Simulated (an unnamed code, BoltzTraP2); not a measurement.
**Strain and the band edges of MgO (Periclase)**

What does a small strain do to the gap and valleys of MgO (Periclase)?

Program: the unnamed code. Level of theory: DFT PBEsol, scalar-relativistic, plane waves, PAW. Results are calculated unless marked as measured.

**Measured values to reproduce.**

“Electronic structure of alkaline earth and post-transition metal oxides” (2009, arxiv:0908.1581) quotes from earlier work for MgO, rocksalt (bulk crystal): band gap (literature experimental gap) 7.83 eV [Literature value based on experiment; other listed experimental values range from 7.7 to …].

The database entry behind the starting cell differs from later determinations by our own check (about 0.1 % long), so it need not match the best structure at ambient conditions.

## (1) Set-up

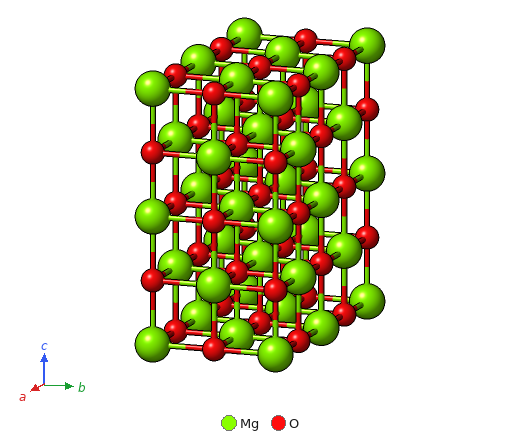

The starting structure, seen slightly off an axis (magnesium green, oxygen red). 2×1×2 cells are drawn. This picture shows the conventional cell, with its axes. Some periodic images of atoms are drawn too.

## (2) Run at the given cell

The cell keeps its given size, so that the results do not carry the functional's error in volume. Symmetry or small forces leave the ions in place.

input.yaml

```yaml
crystal:
  lattice:
    - [0.0, 2.1085, 2.1085]
    - [2.1085, 0.0, 2.1085]
    - [2.1085, 2.1085, 0.0]
  atoms:
    - { symbol: Mg, position: [0.0, 0.0, 0.0] }
    - { symbol: O, position: [0.5, 0.5, 0.5] }
kpoints:
  mp_grid: { grid: [10, 10, 10] }
hamiltonian:
  xc: pbesol
scf:
  occupations: { method: gaussian, width: 0.02 }
output:
  forces: true
  stress: true
  eigenvalues: true
  populations: true
  write_density: true
  write_potential: true
  elf: true
  volumetric_format: npy
```

Run with:

```console
$ dft run input.yaml --threads 4 --pin off --max-ram 9216MiB --backend cpu --events-out ev --progress --plain --runs-dir out
```

Numbers of over 12 decimals in the logs are rounded to 6 here.

The program printed:

```text
Engine: dft, aarch64-unknown-linux-gnu
Pseudopotentials: kind: paw
Pseudopotential: Mg, paw, valence charge 10, recommended cutoff 420 eV (normal), Mg.paw
Pseudopotential: O, paw, valence charge 6, recommended cutoff 420 eV (normal), O.paw
Functional definition: PBEsol
  exchange = pbesol_x
  correlation = pbesol_c
Crystal: 2 atoms, lattice volume = 18.748 Å³
[...]
k-point 1: bands = [... 4 lower, -9.0960, 7.3079, 7.9021, 7.9021, 13.2047, 22.3480, 23.8624, 23.8624]
  k-point 2: bands = [... 4 lower, -8.7924, 5.9759, 7.7307, 7.7307, 14.3986, 20.8298, 24.3404, 24.3404]
  k-point 46: bands = [... 4 lower, -7.5847, 4.6154, 5.4262, 6.2255, 18.8116, 19.6784, 19.9935, 23.7337]
--- Löwdin populations: 2 sites ---
  site symbol       q [e]
     0     Mg      8.4738
     1      O      7.3745
  spilling = 0.009484 (of n_electrons = 16.000000)
[key lines of the parts left out:]
SCF converged after 6 iterations
Free energy (F): -2475.871378 eV
Fermi energy:    10.270186 eV
P = ⅓ Tr σ = -0.3211 GPa (-3.211 kbar)
```

It took 0.42 s on 4 threads of Arm Neoverse V2, shared host; peak memory 0.26 GiB; 1.2 s of CPU time.

This step gave:

```yaml
free_energy: -2475.8714 eV
pressure: -0.3211 GPa
energy_per_atom: -1237.9357 eV
volume_per_atom: 9.374 Å³
vbm_k: 0, 0, 0
cbm_k: 0, 0, 0
gap_on_the_ground_state_mesh: 4.600 eV
direct_gap_on_the_ground_state_mesh: 4.600 eV
```

At this level the gap is 4.60 eV on the k-mesh of the self-consistent run, which can miss the band edges.

## (3) Curvature at the band edges

The curvature is taken from levels at small steps around each extremum, in 13 directions and at two step lengths.

input.yaml, the sections that differ from step 2:

```yaml
scf:
  occupations: { method: gaussian, width: 0.01 }
  n_extra_bands: 8
output:
  eigenvalues: true
  eigenstates:
    kpoints:
      - [0.0, 0.0, 0.0]
      - [0.0, 0.002684626, 0.002684626]
      - [0.002684626, 0.0, 0.002684626]
      - [0.002684626, 0.002684626, 0.0]
      - [0.001898317, 0.001898317, 0.003796634]
      - [-0.001898317, 0.001898317, 0.0]
      - [0.001898317, 0.003796634, 0.001898317]
      - [-0.001898317, 0.0, 0.001898317]
      [... 98 more points cut here ...]
checkpoint:
  read: start.run
  write: ck
  compress: false
  write_wavefunctions: false
  write_every: 100000
# crystal, kpoints, hamiltonian: as in step 2
```

The program printed:

```text
Warning: checkpoint.read: basis.xc_grid differs: saved 2, current 1 (points along each axis for each point of the dense box; where the key is left out runs that use forces, runs that use the stress, dielectric runs by a finite field, finite-displacement phonons, runs of phonons.displacement_patterns under a GGA or a meta-GGA, phonons by method: dfpt, dielectric runs by the response, runs on support functions, runs on [...]
[...]
--- Band table (eV; the first three rows and the last of 47) ---
  k-point 0: bands = [... 4 lower, -9.2065, 7.9701, 7.9701, 7.9701, 12.5703, 23.6252, 23.6252, 23.6252, ... 4 higher]
  k-point 1: bands = [... 4 lower, -9.0959, 7.3079, 7.9021, 7.9021, 13.2048, 22.3481, 23.8625, 23.8625, ... 4 higher]
  k-point 2: bands = [... 4 lower, -8.7923, 5.9759, 7.7307, 7.7307, 14.3987, 20.8299, 24.3405, 24.3405, ... 4 higher]
  k-point 46: bands = [... 4 lower, -7.5846, 4.6155, 5.4262, 6.2255, 18.8116, 19.6784, 19.9936, 23.7338, ... 4 higher]
[key lines of the parts left out:]
SCF converged after 6 iterations
Free energy (F): -2475.871403 eV
Fermi energy:    10.270201 eV
```

It took 0.66 s on 4 threads; peak memory 0.25 GiB; 2 s of CPU time.

Numbers from this step:

```yaml
gap: 4.600 eV
least_direct_gap_at_the_extrema: 4.600 eV
```

Principal masses from central differences at 0.008 and 0.03 1/Å; none where several bands meet, where no mass tensor could be fitted or where the gap at the point is too small for a parabola. Band extrema:

| band | point | k1 | k2 | k3 | valleys in the zone | degeneracy | E - E_VBM (eV) | direct gap there (eV) | m1 (m_e) | m2 (m_e) | m3 (m_e) | DOS mass of one valley (m_e) | conductivity mass (m_e) | non-parabolicity (1/eV) |
| --- | --- | --- | --- | --- | --- | --- | --- | --- | --- | --- | --- | --- | --- | --- |
| conduction | Γ | 0 | 0 | 0 | 1 | 1 | 4.6 | 4.6 | 0.34 | 0.34 | 0.34 | 0.34 | 0.34 | - |
| valence | Γ | 0 | 0 | 0 | 1 | 3 | 0 | 4.6 | - | - | - | - | - | - |

The refined gap is 4.600 eV, within a few meV of the value on the ground-state mesh. The valence top is threefold here, which spin–orbit coupling would split.

## (4) Strained cell: uniform, +0.5 %

Uniform scaling of the cell gives the volume potentials and the stiffness against it.

The cell differs from the one that the last finished run ended in (a 2.982 → 2.997 Å, b 2.982 → 2.997 Å, c 2.982 → 2.997 Å).

input.yaml

```yaml
crystal:
  lattice:
    - [0.0, 2.1190425, 2.1190425]
    - [2.1190425, 0.0, 2.1190425]
    - [2.1190425, 2.1190425, 0.0]
  atoms:
    - { symbol: Mg, position: [0.0, 0.0, 0.0] }
    - { symbol: O, position: [0.5, 0.5, 0.5] }
kpoints:
  mp_grid: { grid: [8, 8, 8] }
hamiltonian:
  xc: pbesol
scf:
  occupations: { method: gaussian, width: 0.01 }
  n_extra_bands: 8
output:
  forces: true
  stress: true
  eigenvalues: true
  eigenstates: { kpoints: [[0.0, 0.0, 0.0], [0.0, 0.0, 0.0]] }
  write_potential: true
  volumetric_format: npy
```

The program printed:

```text
[...]
Crystal: 2 atoms, lattice volume = 19.030 Å³
Basis set: ecut = 420 eV, 339 PW (Γ), exchange–correlation on 48×48×48 points (8 copies of the dense FFT grid, shifted against one another)
Bands: 16, of which v1, the nominal top of the filled ones, is band 8 counted from 1 (7 counted from 0)
Symmetry: 48 space group operations
[...]
k-points: 29 of 512
[...]
k-point 0: bands = [... 4 lower, -9.3142, 7.7867, 7.7867, 7.7867, 12.2449, 23.3578, 23.3578, 23.3578, ... 4 higher]
  k-point 1: bands = [... 4 lower, -9.1481, 6.8236, 7.6855, 7.6855, 13.1678, 21.6525, 23.7036, 23.7036, ... 4 higher]
  k-point 2: bands = [... 4 lower, -8.7177, 5.1302, 7.4540, 7.4540, 14.6109, 20.0937, 24.1628, 24.1628, ... 4 higher]
  k-point 28: bands = [... 4 lower, -7.7321, 4.8622, 4.8622, 6.0297, 19.1703, 19.1703, 19.6426, 22.9475, ... 4 higher]
[key lines of the parts left out:]
SCF converged after 6 iterations
Free energy (F): -2475.868621 eV
Fermi energy:    10.015832 eV
P = ⅓ Tr σ = -2.5854 GPa (-25.854 kbar)
```

It took 0.43 s on 4 threads; peak memory 0.25 GiB.

From the run's Fermi level; bands 1 to 8 are filled. Levels at the listed points:

| k1 | k2 | k3 | band 6 (eV) | band 7 (eV) | band 8 (eV) | band 9 (eV) | band 10 (eV) | band 11 (eV) |
| --- | --- | --- | --- | --- | --- | --- | --- | --- |
| 0 | 0 | 0 | -2.229 | -2.229 | -2.229 | 2.229 | 13.34 | 13.34 |
| 0 | 0 | 0 | -2.229 | -2.229 | -2.229 | 2.229 | 13.34 | 13.34 |

The pressure is -2.59 GPa.

The run ends at a pressure of -2.59 GPa.

## (5) Strained cell: uniform, -0.5 %

The opposite sign, so that central differences cancel the even orders.

The cell differs from the one that the last finished run ended in (a 2.997 → 2.967 Å, b 2.997 → 2.967 Å, c 2.997 → 2.967 Å).

input.yaml: that of step 4 with these lines changed.

```diff
@@ -2,5 +2,5 @@
   lattice:
-    - [0.0, 2.1190425, 2.1190425]
-    - [2.1190425, 0.0, 2.1190425]
-    - [2.1190425, 2.1190425, 0.0]
+    - [0.0, 2.0979575, 2.0979575]
+    - [2.0979575, 0.0, 2.0979575]
+    - [2.0979575, 2.0979575, 0.0]
   atoms:
```

The program printed:

```text
[...]
Crystal: 2 atoms, lattice volume = 18.468 Å³
Basis set: ecut = 420 eV, 339 PW (Γ), exchange–correlation on 40×40×40 points (8 copies of the dense FFT grid, shifted against one another)
Bands: 16, of which v1, the nominal top of the filled ones, is band 8 counted from 1 (7 counted from 0)
Symmetry: 48 space group operations
[...]
k-points: 29 of 512
[...]
k-point 0: bands = [... 4 lower, -9.0967, 8.1574, 8.1574, 8.1574, 12.9029, 23.8965, 23.8965, 23.8965, ... 4 higher]
  k-point 1: bands = [... 4 lower, -8.9213, 7.1846, 8.0514, 8.0514, 13.8218, 22.1810, 24.2603, 24.2603, ... 4 higher]
  k-point 2: bands = [... 4 lower, -8.4656, 5.4448, 7.8072, 7.8072, 15.2516, 20.6535, 24.7779, 24.7779, ... 4 higher]
  k-point 28: bands = [... 4 lower, -7.4212, 5.1401, 5.1401, 6.3461, 19.7431, 19.7431, 20.3712, 23.7104, ... 4 higher]
[key lines of the parts left out:]
SCF converged after 6 iterations
Free energy (F): -2475.869782 eV
Fermi energy:    10.530155 eV
P = ⅓ Tr σ = 2.0966 GPa (20.966 kbar)
```

Run time: 0.4 s. Hardware: 4 threads; peak memory 0.24 GiB; 1 s of CPU time.

From the run's Fermi level; bands 1 to 8 are filled. Levels at the listed points:

| k1 | k2 | k3 | band 6 (eV) | band 7 (eV) | band 8 (eV) | band 9 (eV) | band 10 (eV) | band 11 (eV) |
| --- | --- | --- | --- | --- | --- | --- | --- | --- |
| 0 | 0 | 0 | -2.373 | -2.373 | -2.373 | 2.373 | 13.37 | 13.37 |
| 0 | 0 | 0 | -2.373 | -2.373 | -2.373 | 2.373 | 13.37 | 13.37 |

The pressure is 2.10 GPa.

The run ends at a pressure of 2.10 GPa.

## (6) Strained cell: along z, +0.5 %

A stretch along z lowers the symmetry: it can split degenerate edges and shift valleys on the z axis against those on x and y.

The cell differs from the one that the last finished run ended in (a 2.967 → 2.989 Å, b 2.967 → 2.989 Å, c 2.967 → 2.982 Å).

input.yaml: that of step 5 with these lines changed.

```diff
@@ -2,5 +2,5 @@
   lattice:
-    - [0.0, 2.0979575, 2.0979575]
-    - [2.0979575, 0.0, 2.0979575]
-    - [2.0979575, 2.0979575, 0.0]
+    - [0.0, 2.1085, 2.1190425]
+    - [2.1085, 0.0, 2.1190425]
+    - [2.1085, 2.1085, 0.0]
   atoms:
```

The program printed:

```text
[...]
Crystal: 2 atoms, lattice volume = 18.842 Å³
Basis set: ecut = 420 eV, 339 PW (Γ), exchange–correlation on 40×40×40 points (8 copies of the dense FFT grid, shifted against one another)
Bands: 16, of which v1, the nominal top of the filled ones, is band 8 counted from 1 (7 counted from 0)
Symmetry: 16 space group operations
[...]
k-points: 59 of 512
[...]
k-point 0: bands = [... 4 lower, -9.2426, 7.9050, 7.9050, 7.9158, 12.4610, 23.5008, 23.5535, 23.5535, ... 4 higher]
  k-point 1: bands = [... 4 lower, -9.0735, 6.9421, 7.8037, 7.8078, 13.3825, 21.8272, 23.8674, 23.9079, ... 4 higher]
  k-point 2: bands = [... 4 lower, -8.6348, 5.2335, 7.5689, 7.5713, 14.8216, 20.2784, 24.3281, 24.4043, ... 4 higher]
  k-point 58: bands = [... 4 lower, -7.7037, 3.8175, 6.5774, 6.5774, 16.8892, 17.6952, 20.7439, 26.6626, ... 4 higher]
[key lines of the parts left out:]
SCF converged after 6 iterations
Free energy (F): -2475.870694 eV
Fermi energy:    10.188413 eV
P = ⅓ Tr σ = -1.0868 GPa (-10.868 kbar)
```

Run time: 0.53 s. Hardware: 4 threads; peak memory 0.25 GiB; 1.5 s of CPU time.

From the run's Fermi level; bands 1 to 8 are filled. Levels at the listed points:

| k1 | k2 | k3 | band 6 (eV) | band 7 (eV) | band 8 (eV) | band 9 (eV) | band 10 (eV) | band 11 (eV) |
| --- | --- | --- | --- | --- | --- | --- | --- | --- |
| 0 | 0 | 0 | -2.283 | -2.283 | -2.273 | 2.273 | 13.31 | 13.37 |
| 0 | 0 | 0 | -2.283 | -2.283 | -2.273 | 2.273 | 13.31 | 13.37 |

The run ends at a pressure of -1.09 GPa.

## (7) Strained cell: along z, -0.5 %

The opposite sign, so that central differences cancel the even orders.

The cell differs from the one that the last finished run ended in (a 2.989 → 2.974 Å, b 2.989 → 2.974 Å, γ 59.8 → 60.2°).

input.yaml: that of step 6 with these lines changed.

```diff
@@ -2,4 +2,4 @@
   lattice:
-    - [0.0, 2.1085, 2.1190425]
-    - [2.1085, 0.0, 2.1190425]
+    - [0.0, 2.1085, 2.0979575]
+    - [2.1085, 0.0, 2.0979575]
     - [2.1085, 2.1085, 0.0]
```

The program printed:

```text
[...]
Crystal: 2 atoms, lattice volume = 18.654 Å³
Basis set: ecut = 420 eV, 339 PW (Γ), exchange–correlation on 40×40×40 points (8 copies of the dense FFT grid, shifted against one another)
Bands: 16, of which v1, the nominal top of the filled ones, is band 8 counted from 1 (7 counted from 0)
Symmetry: 16 space group operations
[...]
k-points: 59 of 512
[...]
k-point 0: bands = [... 4 lower, -9.1701, 8.0248, 8.0358, 8.0358, 12.6803, 23.6978, 23.6978, 23.7510, ... 4 higher]
  k-point 1: bands = [... 4 lower, -8.9979, 7.0626, 7.9256, 7.9299, 13.6005, 22.0034, 24.0529, 24.0935, ... 4 higher]
  k-point 2: bands = [... 4 lower, -8.5508, 5.3383, 7.6866, 7.6890, 15.0351, 20.4649, 24.5328, 24.6096, ... 4 higher]
  k-point 58: bands = [... 4 lower, -7.5838, 3.9252, 6.6587, 6.6587, 16.9552, 17.9157, 21.0590, 26.8579, ... 4 higher]
[key lines of the parts left out:]
SCF converged after 6 iterations
Free energy (F): -2475.871042 eV
Fermi energy:    10.358038 eV
P = ⅓ Tr σ = 0.4725 GPa (4.725 kbar)
```

It took 0.51 s on 4 threads; peak memory 0.26 GiB.

From the run's Fermi level; bands 1 to 8 are filled. Levels at the listed points:

| k1 | k2 | k3 | band 6 (eV) | band 7 (eV) | band 8 (eV) | band 9 (eV) | band 10 (eV) | band 11 (eV) |
| --- | --- | --- | --- | --- | --- | --- | --- | --- |
| 0 | 0 | 0 | -2.333 | -2.322 | -2.322 | 2.322 | 13.34 | 13.34 |
| 0 | 0 | 0 | -2.333 | -2.322 | -2.322 | 2.322 | 13.34 | 13.34 |

The run ends at a pressure of 0.47 GPa.

## (8) Strained cell: shear along [111], +0.5 %

A shear along [111] gives the trigonal potential and C44.

The cell differs from the one that the last finished run ended in (a 2.974 → 2.997 Å, b 2.974 → 2.997 Å, c 2.982 → 2.997 Å, α 59.9 → 59.3°, β 59.9 → 59.3°, γ 60.2 → 59.3°).

input.yaml: that of step 7 with these lines changed.

```diff
@@ -2,5 +2,5 @@
   lattice:
-    - [0.0, 2.1085, 2.0979575]
-    - [2.1085, 0.0, 2.0979575]
-    - [2.1085, 2.1085, 0.0]
+    - [0.021085, 2.1190425, 2.1190425]
+    - [2.1190425, 0.021085, 2.1190425]
+    - [2.1190425, 2.1190425, 0.021085]
   atoms:
```

The program printed:

```text
[...]
Crystal: 2 atoms, lattice volume = 18.746 Å³
Basis set: ecut = 420 eV, 339 PW (Γ), exchange–correlation on 48×48×48 points (8 copies of the dense FFT grid, shifted against one another)
Bands: 16, of which v1, the nominal top of the filled ones, is band 8 counted from 1 (7 counted from 0)
Symmetry: 12 space group operations
[...]
k-points: 65 of 512
[...]
k-point 0: bands = [... 4 lower, -9.2051, 7.8961, 8.0102, 8.0102, 12.5689, 23.3429, 23.7733, 23.7733, ... 4 higher]
  k-point 1: bands = [... 4 lower, -9.0329, 7.0271, 7.8060, 7.9035, 13.4899, 21.9660, 23.7596, 24.1172, ... 4 higher]
  k-point 2: bands = [... 4 lower, -8.5859, 5.3096, 7.5680, 7.6586, 14.9181, 20.4093, 24.2858, 24.5467, ... 4 higher]
  k-point 64: bands = [... 4 lower, -7.9018, 3.2608, 7.3833, 7.3833, 15.8019, 20.2671, 24.3434, 24.3434, ... 4 higher]
[key lines of the parts left out:]
SCF converged after 6 iterations
Free energy (F): -2475.868761 eV
Fermi energy:    10.289555 eV
P = ⅓ Tr σ = -0.3076 GPa (-3.076 kbar)
```

It took 0.6 s on 4 threads; peak memory 0.26 GiB; 1.7 s of CPU time.

(Part 1 of 2 ends here.)

[Launcher and loader lines and one remark on files are left out of these logs.]

[Logs are printed without paths, hosts, clocks, repeated set-up lines and the standing remarks that a program may print on its own settings, such as how far it seeks lower states.]

[Hosts, paths, dates, database ids (printed as entryN), source tags and the programs' standing remarks are cut or masked in the printed files.]
